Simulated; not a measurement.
# Field-gradient calculation, with input and output: YbCu$_{2}$Si$_{2}$

- system: YbCu$_{2}$Si$_{2}$ (5 atoms in the cell)
- method: DFT PBE, scalar-relativistic, plane waves, PAW, no spin polarisation

The structure derives from a Materials Project entry.

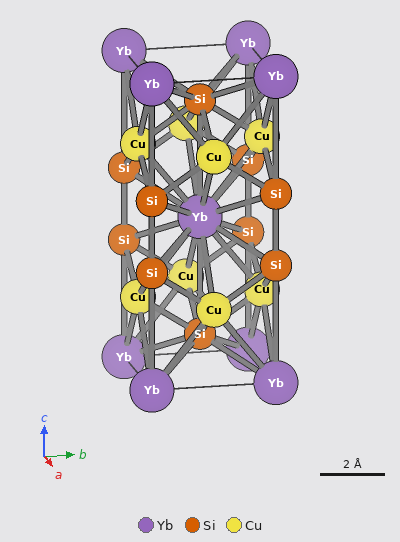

*The structure as given in the input (ball-and-stick view of the cell 2 times as large as that of the calculation, set on its symmetry axes, seen slightly off an axis).*

Input file:
```yaml
crystal:
  lattice:
    - [-1.9928084429, 1.9928084429, 4.9857758331]
    - [1.9928084429, -1.9928084429, 4.9857758331]
    - [1.9928084429, 1.9928084429, -4.9857758331]
  atoms:
    - { symbol: Yb, position: [0.0, 0.0, 0.0] }
    - { symbol: Si, position: [0.6174888591, 0.6174888591, 0.0] }
    - { symbol: Si, position: [0.3825111409, 0.3825111409, 0.0] }
    - { symbol: Cu, position: [0.75, 0.25, 0.5] }
    - { symbol: Cu, position: [0.25, 0.75, 0.5] }
basis:
  ecutwfc: 420
  ecutrho_ratio: 4
kpoints:
  mp_grid: { grid: [14, 14, 14] }
hamiltonian:
  xc: pbe
scf:
  occupations: { method: gaussian, width: 0.05 }
output:
  forces: true
  stress: true
  eigenvalues: true
  efg:
    contact_densities: true
    quadrupole_moments_barn: { Cu: -0.22, Yb: 2.8 }
```

Machine: 2 threads of Arm Neoverse N1, 98 GiB of memory available, shared host.

Launched with:
```bash
dft run input.yaml --threads 2 --pin off --max-ram 5120MiB --backend cpu --events-out ev --progress --plain --runs-dir out
```

Log:
```
basis.fft_grid_basis auto: the FFT boxes are laid along the combinations [[1, 0, 1], [0, 1, 1], [0, 0, 1]] of the cell's own vectors, 3.986, 3.986 and 5.727 Å long. The dense box has 27×27×40 points. Along the cell's own vectors, as sized, it would have 40×40×40, 2.19 times as many. Of the 16 symmetry operations that the crystal satisfies within crystal.symmetry.tolerance (time reversal apart; of a slab, those that keep its plane) the dense box along the cell's own vectors carries 16, and the one as laid loses 12 of those. basis.fft_grid_basis: typed keeps the cell's own vectors: state it where this run's energies or levels are differenced outside the engine with another run's, or held beside a run that keeps those vectors.
Yb: output.efg is read without spin–orbit coupling, which moves field gradients at and beside such atoms by some per cent and up to a factor of two; PAW files take it under magnetization.noncollinear and magnetization.spin_orbit
Engine: dft, aarch64-unknown-linux-gnu
Pseudopotentials: kind: paw
Pseudopotential: Yb, paw, valence charge 24, recommended cutoff 420 eV (normal), Yb.paw
Pseudopotential: Si, paw, valence charge 4, recommended cutoff 420 eV (normal), Si.paw
Pseudopotential: Cu, paw, valence charge 19, recommended cutoff 420 eV (normal), Cu.paw
Functional definition: PBE
  parameter kappa = 0.804
  parameter beta = 0.06672455060314922
  exchange = pbe_x(kappa = kappa, mu = beta*pi^2/3)
  correlation = pbe_c(beta = beta)
Crystal: 5 atoms, lattice volume = 79.200 Å³
Basis set: ecut = 420 eV, 1573 PW (Γ), FFT grids on a1+a3, a2+a3, a3, exchange–correlation on 54×54×80 points (8 copies of the dense FFT grid, shifted against one another)
Bands: 42, of which v1, the nominal top of the filled ones, is band 35 counted from 1 (34 counted from 0)
Symmetry: 16 space group operations
Space group: I4/mmm (ITA 139), of the structure as read, at distance tolerance 4.3e-5 Å
k-points: 244 of 2744
Non-local potential: Yb, projectors of the file, l = 0: 3, l = 1: 2, l = 2: 2, l = 3: 3
Non-local potential: Si, projectors of the file, l = 0: 2, l = 1: 2, l = 2: 2
Non-local potential: Cu, projectors of the file, l = 0: 3, l = 1: 2, l = 2: 3, l = 3: 1
PAW form: soft (Blöchl's): semilocal exchange-correlation on the pseudo side does not see the compensation charge
PAW one-centre angular grid: Yb, 590 points (default); XC on 64 Gauss nodes
PAW one-centre angular grid: Si, 110 points (default); XC on 64 Gauss nodes
PAW one-centre angular grid: Cu, 590 points (default); XC on 64 Gauss nodes
Initial density: superposition of atomic densities (neutral atoms: chi_scale 0, normalization atom), corrected by the library's trained network
Initial wavefunctions: pseudopotential atomic-orbital guess
Functional: x = pbe(κ = 0.804, μ = 0.2195149727645171), c = pbe(β = 0.06672455060314922)
SCF iter   1: F=—  HF=-28319.457658 eV  |F-HF|=—  |Δ(HF+E_count)|=         —  Δρ=1.40e-2  dr2=1.55e-1  ethr=1.77e-3  ⟨swp⟩=6.2  Hψ=46220  notcnv=0  defer=46
preconditioner: auto → Kerker (q_TF=auto, 2.673 Å⁻¹)  [metal: Δε(μ)=0.004 eV  Ē_g=8.912 eV  σ=0.050 eV  W_gap=0.05  n_scr=32 (ndim 8)  ℏωp=30.1 eV  f_vac=0.000  D(μ)=2.57/eV (n_scr^D=14)]
SCF iter   2: F=—  HF=-28319.448168 eV  |F-HF|=—  |Δ(HF+E_count)|=   9.49e-3  Δρ=5.32e-3  dr2=2.67e-2  ethr=2.22e-4  ⟨swp⟩=2.0  Hψ=16923  notcnv=0  defer=404
SCF iter   3: F=—  HF=-28319.445979 eV  |F-HF|=—  |Δ(HF+E_count)|=   2.19e-3  Δρ=2.25e-3  dr2=5.89e-3  ethr=3.81e-5  ⟨swp⟩=1.7  Hψ=12185  notcnv=0  defer=404
SCF iter   4: F=—  HF=-28319.445365 eV  |F-HF|=—  |Δ(HF+E_count)|=   6.15e-4  Δρ=4.11e-4  dr2=1.57e-4  ethr=8.41e-6  ⟨swp⟩=2.2  Hψ=14563  notcnv=0  defer=404
SCF iter   5: F=—  HF=-28319.445466 eV  |F-HF|=—  |Δ(HF+E_count)|=   1.01e-4  Δρ=3.93e-4  dr2=7.92e-5  ethr=2.24e-7  ⟨swp⟩=2.0  Hψ=17542  notcnv=0  defer=404
SCF iter   6: F=—  HF=-28319.445433 eV  |F-HF|=—  |Δ(HF+E_count)|=   3.23e-5  Δρ=1.48e-4  dr2=1.86e-5  ethr=1.13e-7  ⟨swp⟩=2.0  Hψ=17367  notcnv=0  defer=405
SCF iter   7: F=—  HF=-28319.445425 eV  |F-HF|=—  |Δ(HF+E_count)|=   8.68e-6  Δρ=9.03e-5  dr2=6.24e-6  ethr=2.66e-8  ⟨swp⟩=2.2  Hψ=17045  notcnv=0  defer=405
SCF iter   8: F=—  HF=-28319.445423 eV  |F-HF|=—  |Δ(HF+E_count)|=   1.40e-6  Δρ=2.44e-5  dr2=4.52e-7  ethr=8.92e-9  ⟨swp⟩=2.0  Hψ=14782  notcnv=0  defer=405
SCF iter   9: F=—  HF=-28319.445423 eV  |F-HF|=—  |Δ(HF+E_count)|=   2.25e-7  Δρ=1.86e-5  dr2=2.96e-7  ethr=1.43e-10  ⟨swp⟩=11.2  Hψ=59305  notcnv=0
SCF iter  10: F=-28319.445423 eV  HF=-28319.445423 eV  |F-HF|=4.36e-8  |Δ(HF+E_count)|=   1.90e-8  Δρ=6.09e-6  dr2=3.05e-8  ethr=1.43e-10  ⟨swp⟩=3.9  Hψ=41473  notcnv=0
SCF 1 converged in 10 iterations: F = -28319.445423 eV  dr2 = 3.05e-8
  greatest PAW one-centre occupation: 1.000 electrons in one spin orbital (limit 2), on the Cu atom at site 4 (counted from 0), in its partial waves of l = 0
```

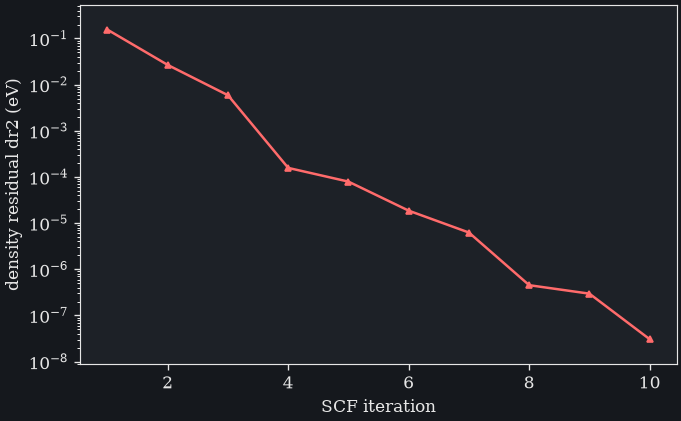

*Convergence of the self-consistent field: density residual dr2 against the SCF iteration.*

The residual falls at every step.

```
SCF converged after 10 iterations
Free energy (F): -28319.445423 eV
Harris-Foulkes:  -28319.445423 eV  (|F-HF|=4.36e-8)
Internal energy: -28319.441691 eV  (E = F + TS)
E sigma→0 (E₀):  -28319.443557 eV
Entropy (-TS):   -0.003732 eV (-0.746 meV/atom)
Fermi energy:    13.531723 eV
--- Per-component energies (eV) ---
  E_band       = -728.066118
  E_kinetic    = 1043.277048
  E_local      = -16090.840005  (includes V_loc(G=0)·N_el)
  E_nonlocal   = 1360.706299
  E_hartree    = 7131.943217
  E_xc         = -458.911048
  E_vxc        = -536.209486  (∫ρ·V_xc dr)
  E_paw        = -11691.791959  (= ΣΔE_a)
  E_vpaw       = -768.885024  (= ΣTr[D̂ρ^β])
  E_aug_tail   = 0.000608  (compensation charges beyond the density's cutoff)
  E_ewald      = -9613.825850
  E_smearing   = -0.003732  (= −TS)
  E_closure    = -0.000000  (closes the sum)
  Σ components = -28319.445423   (vs F -28319.445423, Δ=0.00e0)
--- Forces (eV/Å), atoms counted from 1 ---
  atom   1  Yb     0.00000000     0.00000000    -0.00000000
  atom   2  Si     0.00000000    -0.00000000    -0.00771406
  atom   3  Si     0.00000000    -0.00000000     0.00771406
  atom   4  Cu    -0.00000000     0.00000000     0.00000000
  atom   5  Cu     0.00000000     0.00000000     0.00000000
  max |Σ_I F_I| component: 3.12e-17 eV/Å
--- Stress (GPa, compression-positive) ---
        0.024971       0.000000       0.000000
        0.000000       0.024971       0.000000
       -0.000000       0.000000       0.004579
  P = ⅓ Tr σ = 0.0182 GPa (0.182 kbar)
--- PAW observables at the nuclei: V_zz in 10²¹ V/m², potentials from the cell's mean, atoms counted from 1 ---
  atom   1  Yb V_zz =    +2.669895   η = 0.0000   by run symmetry: allowed   C_q = +180.7618 MHz
            electrostatic potential = -13561.617996 V   contact ρ = 6428953.332721 e/Å³
  atom   2  Si V_zz =    +0.922301   η = 0.0000   by run symmetry: allowed
            electrostatic potential = -1365.527607 V   contact ρ = 12810.561047 e/Å³
  atom   3  Si V_zz =    +0.922301   η = 0.0000   by run symmetry: allowed
            electrostatic potential = -1365.527607 V   contact ρ = 12810.561047 e/Å³
  atom   4  Cu V_zz =    -0.672143   η = 0.0000   by run symmetry: allowed   C_q = +3.5755 MHz
            electrostatic potential = -3759.225278 V   contact ρ = 147564.583130 e/Å³
  atom   5  Cu V_zz =    -0.672143   η = 0.0000   by run symmetry: allowed   C_q = +3.5755 MHz
            electrostatic potential = -3759.225278 V   contact ρ = 147564.583130 e/Å³
--- Band table (eV; the first three rows and the last of 244) ---
  k-point 0: bands = ["-99.7188", "-99.7167", "-57.0968", "-57.0939", "-57.0768", "-57.0768", "-57.0611", "-57.0611", "-37.6358", "-9.9558", "-9.9141", "-9.9141", "2.4682", "6.7397", "7.5725", "9.2715", "9.2715", "9.4124", "10.0206", "10.1959", "10.1959", "10.3060", "10.5678", "10.6084", "11.0273", "12.1734", "12.1734", "13.0417", "13.0417", "13.1737", "13.1900", "13.2659", "13.2659", "13.2754", "13.6061", "14.6761", "14.6761", "16.3584", "17.3320", "17.3547", "17.5360", "19.0870"]
  k-point 1: bands = ["-99.7187", "-99.7167", "-57.0967", "-57.0940", "-57.0769", "-57.0760", "-57.0619", "-57.0610", "-37.6356", "-9.9546", "-9.9199", "-9.9186", "2.5625", "6.7266", "7.6479", "9.1857", "9.2957", "9.4520", "9.9000", "10.1605", "10.2945", "10.3606", "10.5563", "10.5814", "10.8751", "12.0319", "12.1258", "12.9582", "13.0066", "13.1965", "13.2024", "13.2638", "13.2650", "13.2770", "13.3420", "14.1942", "15.1851", "16.8120", "17.3248", "17.4723", "18.1742", "19.0356"]
  k-point 2: bands = ["-99.7186", "-99.7169", "-57.0965", "-57.0942", "-57.0771", "-57.0736", "-57.0643", "-57.0608", "-37.6350", "-9.9513", "-9.9356", "-9.9312", "2.8329", "6.6965", "7.8414", "8.9943", "9.3672", "9.5267", "9.7826", "9.9551", "10.2750", "10.5079", "10.5084", "10.5453", "10.5900", "11.8479", "11.9911", "12.5905", "12.8535", "13.2028", "13.2080", "13.2336", "13.2590", "13.2630", "13.2793", "13.5803", "16.1570", "17.3581", "17.5403", "17.9366", "18.7967", "19.7476"]
  k-point 243: bands = ["-99.7188", "-99.7167", "-57.0967", "-57.0939", "-57.0768", "-57.0768", "-57.0611", "-57.0611", "-37.6357", "-9.9653", "-9.9142", "-9.9142", "3.7646", "4.0204", "8.4918", "9.2950", "9.2950", "9.4238", "9.6836", "10.0694", "10.0929", "10.0929", "10.6106", "11.0273", "11.9142", "11.9142", "13.1636", "13.1663", "13.1847", "13.1847", "13.1967", "13.2143", "13.3889", "13.3889", "13.6576", "15.8299", "16.1414", "16.1414", "16.7471", "17.4766", "18.3364", "18.3364"]
```

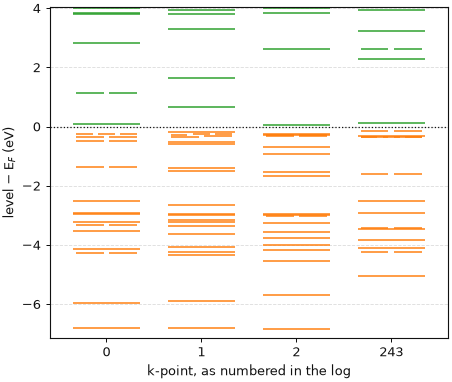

*Kohn–Sham levels near the Fermi level (dotted) at the few k-points that the log prints; levels within 0.02 eV of each other stand side by side.*

The system is metallic on the full mesh.

Results in brief:

- outcome: converged
- space group (tolerance 0.01 Å): I4/mmm (139)
- electrons treated: 70
- free energy: −28319.4454 eV
- Fermi energy: 13.532 eV
- gap on the k-point mesh: none (metallic)
- pressure: 0.02 GPa
- field gradient V_zz (10²¹ V/m²): Yb 2.67, Si 0.92, Si 0.92, Cu −0.67, Cu −0.67
- largest force (length of the vector): 0.008 eV/Å
- wall time: 61 s (CPU time 2 min)
- peak memory: 0.85 GiB

The program warns: the field gradients leave out spin–orbit coupling.
